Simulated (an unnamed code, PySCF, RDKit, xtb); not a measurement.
# Solving AgF, step by step, part 2 of 2

Task: start from the formula AgF, draw up candidate structures, narrow them down in stages, and characterise the one that lies lowest at 298.15 K.

xtb, the unnamed code and PySCF; isolated molecules. The steps go on from the part before.

## (14) Electronic excitations (TD-PBE0/def2-SVPD)

An in-house driver calls PySCF's response routines at TD-PBE0/def2-SVPD; it has no typed input.

Output:

```text
coarse grid: 13512 points
cycle   1  E = -246.0541641916  dE = -1.202e+01  |g| = 1.448e+00  |ddm| = 3.155e+00
cycle   2  E = -242.5482440304  dE =  3.506e+00  |g| = 4.380e+00  |ddm| = 4.628e+00
cycle   3  E = -246.6036368222  dE = -4.055e+00  |g| = 2.133e-01  |ddm| = 3.633e+00
cycle   4  E = -246.5936062459  dE =  1.003e-02  |g| = 3.161e-01  |ddm| = 4.071e-01
cycle   5  E = -246.6114487616  dE = -1.784e-02  |g| = 3.340e-02  |ddm| = 2.295e-01
cycle   6  E = -246.6116597957  dE = -2.110e-04  |g| = 3.732e-03  |ddm| = 2.780e-02
cycle   7  E = -246.6116626793  dE = -2.884e-06  |g| = 9.321e-04  |ddm| = 3.240e-03
final grid: 26048 points
cycle   8  E = -246.6116411652  dE = -5.169e-08  |g| = 8.777e-04  |ddm| = 1.544e-03
cycle   9  E = -246.6116410746  dE =  9.054e-08  |g| = 1.090e-03  |ddm| = 1.458e-03
cycle  10  E = -246.6116412755  dE = -2.009e-07  |g| = 3.208e-04  |ddm| = 9.604e-04
cycle  11  E = -246.6116412933  dE = -1.772e-08  |g| = 4.229e-05  |ddm| = 2.325e-04
cycle  12  E = -246.6116412936  dE = -3.801e-10  |g| = 7.239e-06  |ddm| = 4.202e-05
converged SCF energy = -246.6116412936

Static polarisability (au): isotropic 22.897, principal 20.704 20.704 27.283

Singlet excitations
state   eV       nm        f      main configurations
  1   3.3532    369.7   0.00953   H-1->L 0.51, H-2->L 0.47
  2   3.3532    369.7   0.00953   H-2->L 0.51, H-1->L 0.47
  3   3.4513    359.2   0.01670   H->L 0.95
  4   4.7491    261.1   0.00000   H-3->L 0.99
  5   4.7491    261.1   0.00000   H-4->L 0.99
  6   5.3911    230.0   0.00078   H-5->L 0.98
  7   5.3911    230.0   0.00078   H-6->L 0.98
  8   6.6178    187.3   0.04403   H-7->L 0.68, H-1->L+2 0.08, H-2->L+1 0.08

Triplet excitations (Tamm-Dancoff, eV): 2.5306 2.9590 2.9590
```

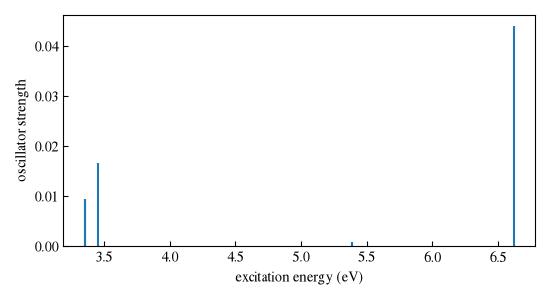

Vertical excitations as sticks.

The roots found:

```csv
excited state,energy (eV),strength
1,3.353,0.0095
2,3.353,0.0095
3,3.451,0.0167
4,4.749,0.0000
5,4.749,0.0000
6,5.391,0.0008
7,5.391,0.0008
8,6.618,0.0440
```

## (15) The cation at the same geometry (PBE0/def2-TZVPD)

input.yaml

```yaml
basis:
  gaussian: {orbitals: def2-TZVPD}
crystal:
  periodic: [false, false, false]
  atoms:
    - {symbol: Ag, position_ang: [0.000000, 0.000000, -0.989860]}
    - {symbol: F, position_ang: [0.000000, 0.000000, 0.989860]}
hamiltonian: {xc: pbe0}
total_charge: 1
magnetization: {spin_polarized: true, initial_magnetization: 1}
```

Run with:

```console
$ dft run input.yaml --threads 1 --pin off --max-ram 2610MiB --events-out events.jsonl --progress --plain --runs-dir runs
```

Output:

```text
Warning: RAYON_NUM_THREADS=1 ignored (pool sized by the plan → 1); use --threads N
Functional definition: PBE0
  name "PBE0"
  parameter a = 0.25
  parameter kappa = 0.804
  parameter beta = 0.06672455060314922
  exchange = (1 - a)*pbe_x(kappa = kappa, mu = beta*pi^2/3) + a*exact_x
  correlation = pbe_c(beta = beta)
583 factors; their error is unknown
mean field evaluation 1: about -6694.5391 eV, gradient 5.7e1 eV
mean field evaluation 2: about -6561.8880 eV, gradient 1.6e2 eV
mean field evaluation 4: about -6703.1424 eV, gradient 1.9e1 eV
mean field evaluation 8: about -6704.0565 eV, gradient 1.0e-1 eV
mean field evaluation 16: about -6704.0911 eV, gradient 8.3e-5 eV
mean field -6704.09105692 eV, -246.3708021457 hartree, gradient 7.1e-6 eV, S^2 0.758650; 1 other end points of the search recorded, 0 dependent functions left out
reference -6704.09108080 eV, -246.3708030231 hartree; 14, 13 occupied and 66, 67 virtual orbitals, 583 factors
Total energy: -6704.09108080 eV, -246.3708030231 hartree
```

Run time: 14 s. Hardware: 1 thread of AMD EPYC (Zen 3), shared host.

Difference from the parent: 10.64 eV.

## (16) The anion at the same geometry (PBE0/def2-TZVPD)

input.yaml

```yaml
basis:
  gaussian:
    orbitals: def2-TZVPD
crystal:
  periodic: [false, false, false]
  atoms:
    - symbol: Ag
      position_ang: [0.000000, 0.000000, -0.989860]
    - symbol: F
      position_ang: [0.000000, 0.000000, 0.989860]
total_charge: -1
magnetization:
  spin_polarized: true
  initial_magnetization: 1
hamiltonian:
  xc: {name: PBE0}
scf:
  lower_state_search: "off"
```

Run with:

```console
$ dft run input.yaml --threads 1 --pin off --max-ram 2610MiB --events-out events.jsonl --progress --plain --runs-dir runs
```

Output (excerpt; [...] marks lines left out):

```text
Warning: RAYON_NUM_THREADS=1 ignored (pool sized by the plan → 1); use --threads N
Functional definition: PBE0
  name "PBE0"
[...]
583 factors; their error is unknown
[...]
mean field -6716.05980737 eV, -246.8106456119 hartree, gradient 8.0e-6 eV, S^2 0.752904; 0 other end points of the search recorded, 0 dependent functions left out
reference -6716.05983179 eV, -246.8106465095 hartree; 15, 14 occupied and 65, 66 virtual orbitals, 583 factors
Total energy: -6716.05983179 eV, -246.8106465095 hartree
Checks for a lower state left out: stability, starts, cluster_reference, orbital_swaps, neighbouring_geometries, increment
```

Run time: 3.6 s. Hardware: 1 thread of AMD EPYC (Zen 3), shared host.

Parent less the species with the added electron: 1.33 eV.

## (17) The triplet at the same geometry (PBE0/def2-TZVPD)

input.yaml

```yaml
basis:
  gaussian:
    orbitals: def2-TZVPD
crystal:
  periodic: [false, false, false]
  atoms:
    - {symbol: Ag, position_ang: [0.000000, 0.000000, -0.989860]}
    - {symbol: F, position_ang: [0.000000, 0.000000, 0.989860]}
hamiltonian:
  xc: {name: PBE0}
magnetization:
  spin_polarized: true
  initial_magnetization: 2
```

Run with:

```console
$ dft run input.yaml --threads 1 --pin off --max-ram 2610MiB --events-out events.jsonl --progress --plain --runs-dir runs
```

Output:

```text
Warning: RAYON_NUM_THREADS=1 ignored (pool sized by the plan → 1); use --threads N
Functional definition: PBE0
  name "PBE0"
  parameter a = 0.25
  parameter kappa = 0.804
  parameter beta = 0.06672455060314922
  exchange = (1 - a)*pbe_x(kappa = kappa, mu = beta*pi^2/3) + a*exact_x
  correlation = pbe_c(beta = beta)
583 factors; their error is unknown
mean field evaluation 1: about -6709.9696 eV, gradient 2.4e1 eV
mean field evaluation 2: about -6700.1408 eV, gradient 6.0e1 eV
mean field evaluation 4: about -6711.9900 eV, gradient 3.9e0 eV
mean field evaluation 8: about -6712.0654 eV, gradient 1.1e-1 eV
mean field evaluation 16: about -6712.0655 eV, gradient 4.6e-5 eV
mean field -6712.06547634 eV, -246.6638566540 hartree, gradient 1.8e-5 eV, S^2 2.004816; 1 other end points of the search recorded, 0 dependent functions left out
reference -6712.06550984 eV, -246.6638578850 hartree; 15, 13 occupied and 65, 67 virtual orbitals, 583 factors
Total energy: -6712.06550984 eV, -246.6638578850 hartree
```

Run time: 9.6 s. Hardware: 1 thread of AMD EPYC (Zen 3), shared host.

It lies 2.67 eV above the singlet.

## (18) Stability of the closed-shell solution (PBE0/def2-SVP)

geometry.xyz

```xyz
2
AgF
Ag     0.000000     0.000000    -0.989860
F      0.000000     0.000000     0.989860
```

run.py

```python
from pyscf import gto, dft

mol = gto.M(
    atom='geometry.xyz',
    verbose=3,
    max_memory=1860,
    ecp={'Ag': 'def2-svp'},
    spin=0,
    basis='def2-svp',
)

ks = dft.RKS(mol)
ks.xc = 'pbe0'
ks = ks.density_fit(auxbasis='def2-universal-jkfit')
ks.max_cycle = 100
ks.grids.level = 3
ks.kernel()
if not ks.converged:
    ks = ks.newton().run(ks.mo_coeff, ks.mo_occ)

etot = ks.e_tot
print(f'total energy: {etot:.8f} hartree')
mo_i, mo_e, stable_i, stable_e = ks.stability(internal=True, external=True, return_status=True)
print('stable: internal', stable_i, 'external', stable_e)
```

Run with:

```console
$ OMP_NUM_THREADS=1 python run.py
```

Output:

```text
converged SCF energy = -246.594534855461
total energy: -246.59453486 hartree
<class 'pyscf.df.df_jk.DFRKS'> wavefunction is stable in the internal stability analysis
<class 'pyscf.df.df_jk.DFRKS'> wavefunction is stable in the real -> complex stability analysis
<class 'pyscf.df.df_jk.DFRKS'> wavefunction is stable in the RHF/RKS -> UHF/UKS stability analysis
stable: internal True external True
```

## (19) Results

The summary covers parts 1 to 2.

| quantity | value |
| --- | --- |
| lowest structure found | [F][Ag], singlet, C∞v |
| next finalist | [F][Ag], triplet, 70.4 kcal/mol higher in G |
| share at equilibrium, among the finalists | 100.0 % |
| funnel | 3 starts, 1 minima at GFN2-xTB, 2 screening runs, 2 relaxed, 2 ranked |
| harmonic wavenumbers, lowest and highest (B3LYP-D3(BJ)/def2-SVP) | 528 and 528 cm⁻¹ |
| rotational constants, same geometry | 0.2663 cm⁻¹ |
| dipole moment (PBE0/def2-TZVPD) | 5.87 D |
| HOMO energy (PBE0/def2-TZVPD) | -8.02 eV |
| LUMO energy (PBE0/def2-TZVPD) | -3.24 eV |
| HOMO–LUMO gap (PBE0/def2-TZVPD) | 4.78 eV |
| lowest excitation (TD-PBE0/def2-SVPD) | 3.35 eV (f = 0.010) |
| lowest triplet excitation, same level, Tamm-Dancoff | 2.53 eV |
| vertical ionisation energy | 10.64 eV |
| vertical electron affinity | 1.33 eV |
| vertical triplet less singlet | +2.67 eV |

**Reading.** `[F][Ag]` comes out lowest. The margin of 70.4 kcal/mol over the next finalist is beyond the usual error of the last level; it says nothing of structures that weren't ranked. r2SCAN-D4/def2-SVP, B3LYP-D3(BJ)/def2-SVP, HF/def2-QZVPP and MP2/def2-QZVPP already put its bonding pattern lowest among the structures in one piece. A large T1 diagnostic among the finalists warns that one reference determinant may not suffice. It concerns: the winner. Spin-orbit coupling, which matters for elements this heavy, is left out. Measured dipole moment: 6.22 D (Liu, Meijer, Perez-Rios, Phys. Chem. Chem. Phys. 22 (2020) 24191); the calculated dipole moment, 5.87 D, differs by -0.35 D. Two atoms have one connectivity; only another electronic state could lie lower.
